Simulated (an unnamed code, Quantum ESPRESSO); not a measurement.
**MgO (P-6m2): faulty phonon inputs**

What do faulty inputs do to a phonon run on MgO (P-6m2)?

Program: Quantum ESPRESSO 7.5. Level of theory: DFT LDA, scalar-relativistic, plane waves, PseudoDojo norm-conserving pseudopotentials. Results are calculated unless marked as measured.

## Step 1: Set-up

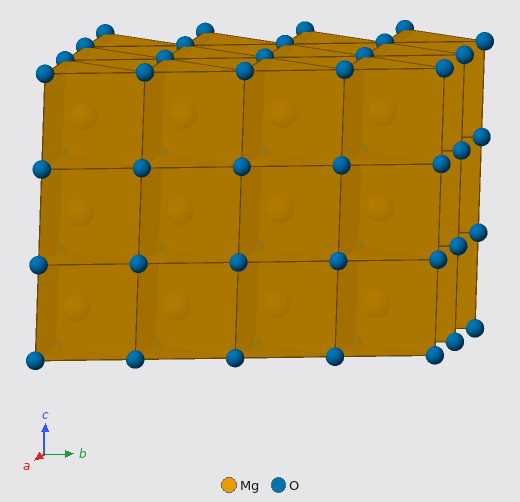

The cell as given, slightly off an axis (magnesium orange, oxygen blue). 2×3×2 cells are drawn. Some periodic images of atoms are drawn too.

Structure file:

```cif
data_structure
_symmetry_space_group_name_H-M 'P-6m2'
_symmetry_Int_Tables_number 187
_cell_length_a 2.8710
_cell_length_b 2.8710
_cell_length_c 2.6238
_cell_angle_alpha 90.000
_cell_angle_beta 90.000
_cell_angle_gamma 120.000
_cell_volume 18.73
loop_
_atom_site_label
_atom_site_type_symbol
_atom_site_symmetry_multiplicity
_atom_site_Wyckoff_symbol
_atom_site_fract_x
_atom_site_fract_y
_atom_site_fract_z
_atom_site_occupancy
Mg1 Mg 1 a 0.00000 0.00000 0.00000 1
O1 O 1 d 0.33333 0.66667 0.50000 1
```

## Step 2: Self-consistent run for the response

Perturbation theory inherits every error of the wavefunctions, so the threshold is set near the limit of the arithmetic. With a gap, occupations are fixed, which also allows the response to an electric field.

File scf.in:

```
&CONTROL
  calculation = 'scf'
  prefix      = 'x'
  outdir      = './tmp'
  pseudo_dir  = './pseudo'
  tprnfor     = .true.
  tstress     = .true.
/
&SYSTEM
  ibrav       = 0
  nat         = 2
  ntyp        = 2
  ecutwfc     = 84.0
  occupations = 'fixed'
  nbnd        = 10
/
&ELECTRONS
  conv_thr         = 1.0d-12
  mixing_beta      = 0.7
  electron_maxstep = 100
/
ATOMIC_SPECIES
 Mg     24.3050  Mg.upf
 O      15.9990  O.upf
CELL_PARAMETERS angstrom
     2.871037322    0.000000000    0.000000000
    -1.435518661    2.486391256    0.000000000
     0.000000000    0.000000000    2.623841066
ATOMIC_POSITIONS crystal
 Mg     0.000000000   0.000000000   0.000000000
 O      0.333333333   0.666666667   0.500000000
K_POINTS automatic
 9 9 8 0 0 0
```

Started as:

```bash
$ OMP_NUM_THREADS=1 mpirun -n 4 pw.x -nk 4 -in scf.in > scf.out
```

Output:

```text
[banners, grids, parts of the stress and lines that vanish by symmetry left out]
Program PWSCF v.7.5
     Message from routine setup:
     using ibrav=0 with symmetry is DISCOURAGED, use correct ibrav instead
[...]
kinetic-energy cutoff     =      84.0000  Ry
     charge density cutoff     =     336.0000  Ry
     scf convergence threshold =      1.0E-12
[...]
Exchange-correlation= SLA  PW   NOGX NOGC
                           (   1   4   0   0   0   0   0)
[...]
12 Sym. Ops. (no inversion) found
[...]
number of k points=    60
[...]
End of self-consistent calculation
[...]
highest occupied, lowest unoccupied level (ev):     8.3055   11.8079
!    total energy              =    -151.78340242 Ry
[...]
convergence has been achieved in  11 iterations
[...]
atom    1 type  1   force =     0.00000000    0.00000000    0.00000000
     atom    2 type  2   force =     0.00000000    0.00000000    0.00000000
     Total force =     0.000000     Total SCF correction =     0.000000
[...]
total   stress  (Ry/bohr**3)                   (kbar)     P=       -0.55
[...]
XML data file, charge density, pseudopotentials, collected wavefunctions

   JOB DONE.
```

Run time: 3.2 s. Hardware: 4 MPI ranks of Arm Neoverse V2, shared host; 12 s of CPU time.

Numbers from this step:

```
volume per atom   : 9.365 Å³
pressure          : -0.05567 GPa
gap on the k-mesh : 3.502 eV
```

The cell stands at -0.056 GPa, close enough for phonons.

## Step 3: Linear response at Γ

At q = 0 one unit cell holds all displacements; symmetry groups them into irreducible representations that are solved one by one. The response to a field gives ε∞ and the Born charges, which polar modes need.

File ph.in:

```
phonons
&INPUTPH
  prefix = 'x'
  outdir = './tmp'
  fildyn = 'g.dyn'
  tr2_ph = 1.0d-18
  epsil  = .true.
/
0.000000000 0.000000000 0.000000000
```

Started as:

```bash
$ OMP_NUM_THREADS=1 mpirun -n 4 ph.x -nk 4 -in ph.in > ph.out
```

Output:

```text
[banners, grids, parts of the stress and lines that vanish by symmetry left out]
[banner, memory and clock lines left out]
Program PHONON v.7.5

     ./tmp/x.save/

     IMPORTANT: XC functional enforced from input :
     Exchange-correlation= PW
                           (   1   4   0   0   0   0   0)
     Any further DFT definition will be discarded
     Please, verify this is what you really want

     G-vector sticks info

     Reading collected, re-writing distributed wavefunctions in ./tmp/

     Number and degeneracy of irreps per q-point
       N         xq(1)         xq(2)         xq(3)   N irreps
       1   0.000000000   0.000000000   0.000000000       4
        2   2   1   1

     Calculation of q =    0.0000000   0.0000000   0.0000000

     phonons

     bravais-lattice index     =            0
     lattice parameter (alat)  =       5.4255  a.u.
     unit-cell volume          =     126.3986 (a.u.)^3
     number of atoms/cell      =            2
     number of atomic types    =            2
     kinetic-energy cut-off    =      84.0000  Ry
     charge density cut-off    =     336.0000  Ry
     convergence threshold     =      1.0E-18
     beta                      =       0.7000
     number of iterations used =            4
     Exchange-correlation= PW
                           (   1   4   0   0   0   0   0)

     celldm(1)=    5.42547  celldm(2)=    0.00000  celldm(3)=    0.00000
     celldm(4)=    0.00000  celldm(5)=    0.00000  celldm(6)=    0.00000

     crystal axes: (cart. coord. in units of alat)
               a(1) = (  1.0000  0.0000  0.0000 )
               a(2) = ( -0.5000  0.8660  0.0000 )
               a(3) = (  0.0000  0.0000  0.9139 )

     reciprocal axes: (cart. coord. in units 2 pi/alat)
               b(1) = (  1.0000  0.5774 -0.0000 )
               b(2) = (  0.0000  1.1547  0.0000 )
               b(3) = (  0.0000 -0.0000  1.0942 )

     Atoms inside the unit cell:

     Cartesian axes

     site n.  atom      mass           positions (alat units)
        1  Mg     24.3050   tau(    1) = (    0.00000    0.00000    0.00000  )
        2  O      15.9990   tau(    2) = (   -0.00000    0.57735    0.45695  )

     Computing dynamical matrix for
                    q = (   0.0000000   0.0000000   0.0000000 )

     13 Sym.Ops. (with q -> -q+G )

     G cutoff =  250.5272  (  13121 G-vectors)     FFT grid: ( 32, 32, 30)
     number of k points=    60
                       cart. coord. in units 2pi/alat
        k(    1) = (   0.0000000   0.0000000   0.0000000), wk =   0.0030864
        k(    2) = (   0.0000000   0.0000000   0.1367764), wk =   0.0061728
        k(    3) = (   0.0000000   0.0000000   0.2735529), wk =   0.0061728
        [... further k-points left out ...]

     PseudoPot. # 1 for Mg read from file:
     ./pseudo/Mg.upf
     Pseudo is Norm-conserving, Zval = 10.0
     Using radial grid of 1510 points,  4 beta functions with:
                l(1) =   0
                l(2) =   0
                l(3) =   1
                l(4) =   1

     PseudoPot. # 2 for O  read from file:
     ./pseudo/O.upf
     Pseudo is Norm-conserving + core correction, Zval =  6.0
     Using radial grid of  926 points,  5 beta functions with:
                l(1) =   0
                l(2) =   0
                l(3) =   1
                l(4) =   1
                l(5) =   2

     Mode symmetry, D_3h (-62m) point group:

     Electric field:
     Dielectric constant
     Born effective charges as d Force / d E

     Atomic displacements:
     There are    4 irreducible representations

     Representation     1      2 modes -  To be done

     Representation     2      2 modes -  To be done

     Representation     3      1 modes -  To be done

     Representation     4      1 modes -  To be done

     Alpha used in Ewald sum =   2.8000

     Electric Fields Calculation

      thresh= 1.000E-02 alpha_mix =  0.700 |ddv_scf|^2 =  4.120E-08

      thresh= 2.030E-05 alpha_mix =  0.700 |ddv_scf|^2 =  3.603E-10

      thresh= 1.898E-06 alpha_mix =  0.700 |ddv_scf|^2 =  2.279E-11

      thresh= 4.774E-07 alpha_mix =  0.700 |ddv_scf|^2 =  3.920E-13

      thresh= 6.261E-08 alpha_mix =  0.700 |ddv_scf|^2 =  2.319E-15

      thresh= 4.815E-09 alpha_mix =  0.700 |ddv_scf|^2 =  8.524E-18

      thresh= 2.920E-10 alpha_mix =  0.700 |ddv_scf|^2 =  3.289E-19

     End of electric fields calculation

          Dielectric constant in cartesian axis

          (       3.351598717       0.000000000       0.000000000 )
          (       0.000000000       3.351598717      -0.000000000 )
          (       0.000000000      -0.000000000       3.433841320 )

          Effective charges (d Force / dE) in cartesian axis without acoustic sum rule applied (asr)

           atom    1  Mg    Mean Z*:        2.01439
      Ex  (        1.97556       -0.00000        0.00000 )
      Ey  (        0.00000        1.97556       -0.00000 )
      Ez  (        0.00000        0.00000        2.09204 )
           atom    2  O     Mean Z*:       -2.01561
      Ex  (       -1.97528        0.00000        0.00000 )
      Ey  (        0.00000       -1.97528        0.00000 )
      Ez  (        0.00000        0.00000       -2.09627 )

          Effective charges Sum: Mean:       -0.00123
              0.00027        0.00000        0.00000
             -0.00000        0.00027        0.00000
              0.00000        0.00000       -0.00423

          Effective charges (d Force / dE) in cartesian axis with asr applied:
           atom    1  Mg    Mean Z*:        2.01500
      E*x (        1.97542       -0.00000        0.00000 )
      E*y (        0.00000        1.97542       -0.00000 )
      E*z (        0.00000        0.00000        2.09416 )
           atom    2  O     Mean Z*:       -2.01500
      E*x (       -1.97542        0.00000        0.00000 )
      E*y (       -0.00000       -1.97542        0.00000 )
      E*z (        0.00000       -0.00000       -2.09416 )

     Representation #   1 modes #   1   2

     Self-consistent Calculation

      thresh= 1.000E-02 alpha_mix =  0.700 |ddv_scf|^2 =  4.001E-06

      thresh= 2.000E-04 alpha_mix =  0.700 |ddv_scf|^2 =  2.449E-08

      thresh= 1.565E-05 alpha_mix =  0.700 |ddv_scf|^2 =  4.235E-10

      thresh= 2.058E-06 alpha_mix =  0.700 |ddv_scf|^2 =  4.930E-12

      thresh= 2.220E-07 alpha_mix =  0.700 |ddv_scf|^2 =  6.115E-15

      thresh= 7.820E-09 alpha_mix =  0.700 |ddv_scf|^2 =  1.393E-16

      thresh= 1.180E-09 alpha_mix =  0.700 |ddv_scf|^2 =  3.615E-19

     End of self-consistent calculation

     Convergence has been achieved

     Representation #   2 modes #   3   4

     Self-consistent Calculation

[...]
End of self-consistent calculation

     Convergence has been achieved

     Representation #   3 mode #   5

     Self-consistent Calculation

[...]
End of self-consistent calculation

     Convergence has been achieved

     Representation #   4 mode #   6

     Self-consistent Calculation

[...]
thresh= 4.007E-04 alpha_mix =  0.700 |ddv_scf|^2 =  1.201E-07

      thresh= 3.466E-05 alpha_mix =  0.700 |ddv_scf|^2 =  1.799E-09

      thresh= 4.241E-06 alpha_mix =  0.700 |ddv_scf|^2 =  1.685E-11

      thresh= 4.105E-07 alpha_mix =  0.700 |ddv_scf|^2 =  2.311E-14

      thresh= 1.520E-08 alpha_mix =  0.700 |ddv_scf|^2 =  4.895E-16

      thresh= 2.212E-09 alpha_mix =  0.700 |ddv_scf|^2 =  1.153E-18

      thresh= 1.074E-10 alpha_mix =  0.700 |ddv_scf|^2 =  5.475E-20

     End of self-consistent calculation

     Convergence has been achieved

     Number of q in the star =    1
     List of q in the star:
          1   0.000000000   0.000000000   0.000000000

          Dielectric constant in cartesian axis

          (       3.351598717       0.000000000       0.000000000 )
          (       0.000000000       3.351598717      -0.000000000 )
          (       0.000000000      -0.000000000       3.433841320 )

          Effective charges (d Force / dE) in cartesian axis without acoustic sum rule applied (asr)

           atom    1  Mg    Mean Z*:        2.01439
      Ex  (        1.97556       -0.00000        0.00000 )
      Ey  (        0.00000        1.97556       -0.00000 )
      Ez  (        0.00000        0.00000        2.09204 )
           atom    2  O     Mean Z*:       -2.01561
      Ex  (       -1.97528        0.00000        0.00000 )
      Ey  (        0.00000       -1.97528        0.00000 )
      Ez  (        0.00000        0.00000       -2.09627 )

          Effective charges Sum: Mean:       -0.00123
              0.00027        0.00000        0.00000
             -0.00000        0.00027        0.00000
              0.00000        0.00000       -0.00423

          Effective charges (d Force / dE) in cartesian axis with asr applied:
           atom    1  Mg    Mean Z*:        2.01500
      E*x (        1.97542       -0.00000        0.00000 )
      E*y (        0.00000        1.97542       -0.00000 )
      E*z (        0.00000        0.00000        2.09416 )
           atom    2  O     Mean Z*:       -2.01500
      E*x (       -1.97542        0.00000        0.00000 )
      E*y (       -0.00000       -1.97542        0.00000 )
      E*z (        0.00000       -0.00000       -2.09416 )

     Diagonalizing the dynamical matrix

     q = (    0.000000000   0.000000000   0.000000000 )

 **************************************************************************
     freq (    1) =       0.273289 [THz] =       9.115924 [cm-1]
     freq (    2) =       0.273289 [THz] =       9.115924 [cm-1]
     freq (    3) =       0.446511 [THz] =      14.894012 [cm-1]
     freq (    4) =      10.389948 [THz] =     346.571373 [cm-1]
     freq (    5) =      10.389948 [THz] =     346.571373 [cm-1]
     freq (    6) =      10.742496 [THz] =     358.331095 [cm-1]
 **************************************************************************

     Mode symmetry, D_3h (-62m) point group:

     freq (   1-   2) =          9.1  [cm-1]   --> E'              I+R
     freq (   3-   3) =         14.9  [cm-1]   --> A''2            I
     freq (   4-   5) =        346.6  [cm-1]   --> E'              I+R
     freq (   6-   6) =        358.3  [cm-1]   --> A''2            I
```

Wall time 46 s (4 MPI ranks).

This step gave:

```yaml
miss_of_the_charge_sum_rule: 0.004230 e
largest_acoustic_frequency_at_the_zone_centre_before_the_sum_rule: 14.89 cm⁻¹
highest_optical_zone_centre_mode_no_lo_to_term: 358.3 cm⁻¹
lowest_optical_zone_centre_mode: 346.6 cm⁻¹
mean_high_frequency_dielectric_constant: 3.379
largest_born_charge_in_size_third_of_the_trace: 2.016 e
```

Born charge (rows field, columns displacement), before the sum rule (e), principal values of the symmetric part by kind of site:

| atom | atoms with these values | low | middle | high | mean |
| --- | --- | --- | --- | --- | --- |
| Mg1 | 1 | 1.98 | 1.98 | 2.09 | 2.01 |
| O2 | 1 | -2.10 | -1.98 | -1.98 | -2.02 |

In full for Mg1:

```
1.98 0.00 0.00
0.00 1.98 0.00
0.00 0.00 2.09
```

High-frequency dielectric tensor:

```
3.35 0.00 0.00
0.00 3.35 0.00
0.00 0.00 3.43
```

The acoustic modes at Γ come out as far as 14.9 cm⁻¹ from zero, where they should vanish, a sizeable error of basis and grid; the Born charges miss their sum rule by 0.0042 e, which is good.

## Step 4: Linear response at Γ: ldisp without a mesh

It starts from a fresh copy of the ground state of step 2.

File ph.in:

```
phonons
&INPUTPH
  prefix = 'x'
  outdir = './tmp'
  fildyn = 'b.dyn'
  tr2_ph = 1.0d-18
  epsil  = .true.
  ldisp  = .true.
/
0.000000000 0.000000000 0.000000000
```

Output:

```text
[banner, memory and clock lines left out]
Program PHONON v.7.5

     ./tmp/x.save/

     IMPORTANT: XC functional enforced from input :
     Exchange-correlation= PW
                           (   1   4   0   0   0   0   0)
     Any further DFT definition will be discarded
     Please, verify this is what you really want

     G-vector sticks info

     Reading collected, re-writing distributed wavefunctions in ./tmp/

 %%%%%%%%%%%%%%%%%%%%%%%%%%%%%%%%%%%%%%%%%%%%%%%%%%%%%%%%%%%%%%%%%%%%%%%%%%%%%%
     Error in routine phq_readin (1):
     nq1, nq2, and nq3 must be greater than 0
 %%%%%%%%%%%%%%%%%%%%%%%%%%%%%%%%%%%%%%%%%%%%%%%%%%%%%%%%%%%%%%%%%%%%%%%%%%%%%%

     stopping ...
[abort message of the MPI launcher left out]
[abort message of the MPI launcher left out]
```

It took 0.69 s on 4 MPI ranks.

The program refused the input: “Error in routine phq_readin (1): nq1, nq2, and nq3 must be greater than 0”.

The fault: ldisp without a mesh.

ldisp needs nq1, nq2 and nq3.

## Step 5: Ground state: an atom off its rest

scf.in, as its differences from that of step 2:

```diff
@@ -17,5 +17,5 @@
 &ELECTRONS
-  conv_thr         = 1.0d-12
+  conv_thr         = 1.0d-10
   mixing_beta      = 0.7
-  electron_maxstep = 100
+  electron_maxstep = 60
 /
@@ -29,3 +29,3 @@
 ATOMIC_POSITIONS crystal
- Mg     0.000000000   0.000000000   0.000000000
+ Mg     0.062300658   0.020109466   0.000000000
  O      0.333333333   0.666666667   0.500000000
```

Started as:

```bash
$ OMP_NUM_THREADS=1 mpirun -n 4 pw.x -nk 4 -in scf.in > scf.out
```

Output:

```text
[banners, grids, parts of the stress and lines that vanish by symmetry left out]
[banner, memory and clock lines left out]
Program PWSCF v.7.5

[...]
kinetic-energy cutoff     =      84.0000  Ry
     charge density cutoff     =     336.0000  Ry
     scf convergence threshold =      1.0E-10
[...]
Exchange-correlation= SLA  PW   NOGX NOGC
                           (   1   4   0   0   0   0   0)
[...]
2 Sym. Ops. (no inversion) found
[...]
number of k points=   205
[...]
End of self-consistent calculation
[...]
highest occupied, lowest unoccupied level (ev):     8.4109   11.7704
!    total energy              =    -151.78006341 Ry
[...]
convergence has been achieved in  10 iterations
[...]
atom    1 type  1   force =    -0.02092287   -0.00234906    0.00000000
     atom    2 type  2   force =     0.02092287    0.00234906    0.00000000
     Total force =     0.029775     Total SCF correction =     0.000000
[...]
total   stress  (Ry/bohr**3)                   (kbar)     P=       15.88
[...]
XML data file, charge density, pseudopotentials, collected wavefunctions
```

Elapsed: 8.5 s, on 4 MPI ranks; 34 s of CPU time.

The program raised no error, yet the settings are not those of a careful run.

The fault: an atom off its rest; the pressure is 1.588 GPa against -0.05567 GPa in the sound run.

Away from a minimum forces act and symmetry drops; the atoms have to be relaxed first.

## Step 6: Linear response at Γ: an atom off its rest

The response is run on the faulty ground state of the step before.

It starts from a fresh copy of the ground state of step 5.

File ph.in:

```
phonons
&INPUTPH
  prefix   = 'x'
  outdir   = './tmp'
  fildyn   = 'b.dyn'
  tr2_ph   = 1.0d-18
  epsil    = .true.
  niter_ph = 50
/
0.000000000 0.000000000 0.000000000
```

Started as:

```bash
$ OMP_NUM_THREADS=1 mpirun -n 4 ph.x -nk 4 -in ph.in > ph.out
```

Output:

```text
[banners, grids, parts of the stress and lines that vanish by symmetry left out]
[banner, memory and clock lines left out]
Program PHONON v.7.5

[...]
Exchange-correlation= PW
                           (   1   4   0   0   0   0   0)
[...]
kinetic-energy cut-off    =      84.0000  Ry
     charge density cut-off    =     336.0000  Ry
     convergence threshold     =      1.0E-18
[...]
Exchange-correlation= PW
                           (   1   4   0   0   0   0   0)
[...]
q = (   0.0000000   0.0000000   0.0000000 )
      3 Sym.Ops. (with q -> -q+G )
     G cutoff =  250.5272  (  13121 G-vectors)     FFT grid: ( 32, 32, 30)
     number of k points=   205
[...]
Mode symmetry, C_s (m)     point group:
[...]
Dielectric constant
[...]
End of electric fields calculation
          Dielectric constant in cartesian axis
          (       3.391065280       0.080412537       0.000000000 )
[...]
Ez  (        0.00000        0.00000       -2.09083 )
          Effective charges Sum: Mean:       -0.00117
[...]
Effective charges (d Force / dE) in cartesian axis with asr applied:
           atom    1  Mg    Mean Z*:        2.01344
[...]
atom    2  O     Mean Z*:       -2.01344
[...]
q = (    0.000000000   0.000000000   0.000000000 )
[...]
freq (    1) =      -0.226037 [THz] =      -7.539785 [cm-1]
     freq (    2) =       0.174243 [THz] =       5.812128 [cm-1]
     freq (    3) =       0.440908 [THz] =      14.707101 [cm-1]
     freq (    4) =       7.248193 [THz] =     241.773687 [cm-1]
     freq (    5) =      11.693398 [THz] =     390.049780 [cm-1]
     freq (    6) =      13.229259 [THz] =     441.280597 [cm-1]
[...]
Mode symmetry, C_s (m)     point group:
     freq (   1-   1) =         -7.5  [cm-1]   --> A'              I+R
     freq (   2-   2) =          5.8  [cm-1]   --> A'              I+R
     freq (   3-   3) =         14.7  [cm-1]   --> A''             I+R
     freq (   4-   4) =        241.8  [cm-1]   --> A'              I+R
     freq (   5-   5) =        390.0  [cm-1]   --> A''             I+R
     freq (   6-   6) =        441.3  [cm-1]   --> A'              I+R
```

Elapsed: 3 min, on 4 MPI ranks; 12 min of CPU time.

The run ended normally, but on settings that are not sound.

The fault: an atom off its rest; the modes run from -8 to 441 cm⁻¹, where the sound run has 9 to 358 cm⁻¹.

Away from a minimum forces act and symmetry drops; the atoms have to be relaxed first.

## Step 7: Results

```json
{
  "Ldisp without a mesh (ph.x)": "refused: Error in routine phq_readin (1): nq1, nq2, and nq3 must be greater than 0",
  "An atom off its rest (pw.x)": "ran to the end; the pressure is 1.588 GPa against -0.05567 GPa in the sound run",
  "An atom off its rest (ph.x)": "ran to the end; the modes run from -8 to 441 cm⁻¹, where the sound run has 9 to 358 cm⁻¹"
}
```

**Reading.** An error message ends the chain for ldisp without a mesh. It runs on without an error for an atom off its rest; there the results, not the exit status, have to be read.

[Host names and launcher messages were left out of these logs when they were recorded.]

[Logs are printed without paths, hosts, clocks, repeated set-up lines and the standing remarks that a program may print on its own settings, such as how far it seeks lower states.]

[Hosts, paths, dates, database ids (printed as entryN), source tags and the programs' standing remarks are cut or masked in the printed files.]
